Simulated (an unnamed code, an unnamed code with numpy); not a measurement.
## SiC (Moissanite 3C): gap shift against temperature, fitted and tested on a withheld row

System: SiC (Moissanite 3C), 1 Si and 1 C in the cell, space group F-43m. Cell as run: a = 3.082, b = 3.082, c = 3.082 Å, angles 60.0, 60.0, 60.0°, 2 atoms. From the study “SiC (Moissanite 3C): the band gap under zero-point and thermal motion”.

Method: DFT PBE, scalar-relativistic, plane waves, PAW (unnamed code). Settings shared by all rows: cutoff 420 eV. The cell is held at the given size, where this functional leaves a pressure of 3.3 GPa; gaps, masses and elastic constants belong to that cell. Without spin–orbit coupling the valence top is threefold; the coupling would split off one band and change the heavy-hole masses.

Zone-centre optical modes alone, quadratic order.

The table, with one value held back:

```csv
temperature (K),gap shift (meV)
0,-7.7
100,-7.7
200,-7.7
300,-8.0
400,?
600,-10.4
800,-12.6
```

Q: What gap shift should the row at temperature = 400 K hold? Fit a suitable law to the other rows.

**Law.** Each mode shifts a level in proportion to n + 1/2, with n its Bose–Einstein occupation. With one effective oscillator the shift is a straight line in n = 1/(exp(Θ/T) − 1); trying Θ in steps of 10 K on the rows given, the residuals are least at Θ = 1180 K. In symbols, ΔE = c0 + c1 n, with gap shift in meV.

**Fit.** Least squares on 6 rows: the means are 0.0803423 for n and -9.01667 for the value; the sums about the means are Sxx = 0.0761404 and Sxy = -1.26409. So c1 = Sxy/Sxx = -16.602 and c0 = -9.01667 − c1 × 0.0803423 = -7.6828.

| temperature (K) | n | computed | fit | computed − fit |
| --- | --- | --- | --- | --- |
| 0 | 0 | -7.7 | -7.68 | -0.02 |
| 100 | 7.505e-6 | -7.7 | -7.68 | -0.02 |
| 200 | 0.002747 | -7.7 | -7.73 | 0.03 |
| 300 | 0.019969 | -8.0 | -8.01 | 0.01 |
| 600 | 0.16269 | -10.4 | -10.38 | -0.02 |
| 800 | 0.29664 | -12.6 | -12.61 | 0.01 |

With one oscillator the zero-point shift would be half of c1, -8.3 meV; the intercept gives -7.68 meV.

**Prediction.** At temperature = 400 K, n = 0.05523, so the law predicts -8.60 meV. The computed value is -8.6 meV, within one unit of its last digit of the prediction. The row lies between fitted rows, so this is an interpolation. The miss is of the size of the rounding of the printed values.

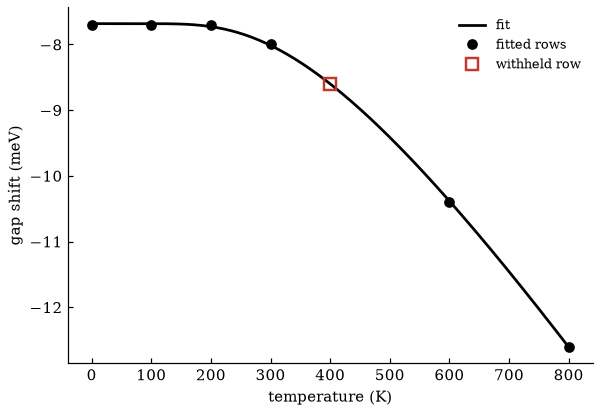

The rows, the fitted law and the withheld row.

Measured cost of this study's runs, whether or not they are used above (unnamed code, PBE, SiC, 2 atoms, cutoff 420 eV), all on 4 threads of Arm Neoverse V1, shared host:

| run | k-mesh | dense mesh | runs | wall time |
| --- | --- | --- | --- | --- |
| SCF | 8×8×8 | – | 1 | 0.93 s |
| SCF | 10×10×10 | – | 1 | 0.58 s |
| SCF, dense-mesh levels and bands, from a saved state | 10×10×10 | 20×20×20 | 1 | 1.8 s |
| SCF and states at listed k-points, from a saved state | 10×10×10 | – | 2 | 0.56 to 1.1 s each |
| DFPT phonons | 10×10×10 | – | 1 | 7.8 s |
| SCF and states at listed k-points | 10×10×10 | – | 2 | 1.6 s each |

[Launcher and loader lines and one remark on files are left out of these logs.]

[Logs are printed without paths, hosts, clocks, repeated set-up lines and the standing remarks that a program may print on its own settings, such as how far it seeks lower states.]

[Hosts, paths, dates, database ids (printed as entryN), source tags and the programs' standing remarks are cut or masked in the printed files.]
